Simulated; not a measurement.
# Relaxation around Bi on the C site in Be₂C

Bi on the C site in Be₂C, a crystal with space group Fm3̄m: charge state +1, in a supercell of 36 atoms. The atoms were relaxed with LDA.

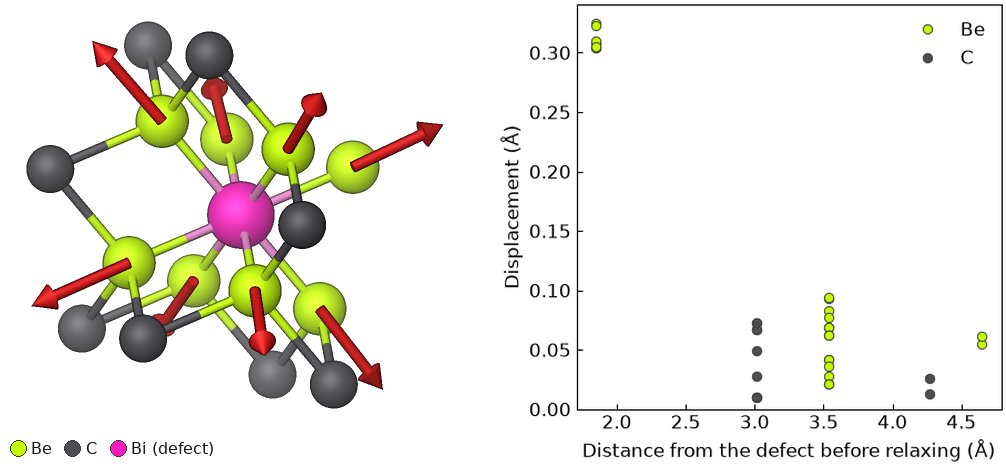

Left: the surroundings of the defect before relaxing, with arrows 5 times as long as the displacements. Right: how far each other atom moves.

The nearest neighbours of the Bi atom are eight Be. Their distance from it grows from 1.85 to 2.16 Å on average. The largest displacement of another atom is 0.32 Å; beyond 3.0 Å, half the shortest distance between a defect and its periodic image, no atom moves by more than 0.10 Å.

Cost of the run (relaxation of atoms, LDA, Be24BiC11, 36 atoms, charge +1, k-mesh 2×2×2, cutoff 420 eV): 13 s of wall time on 4 threads of Arm Neoverse V2, shared host.
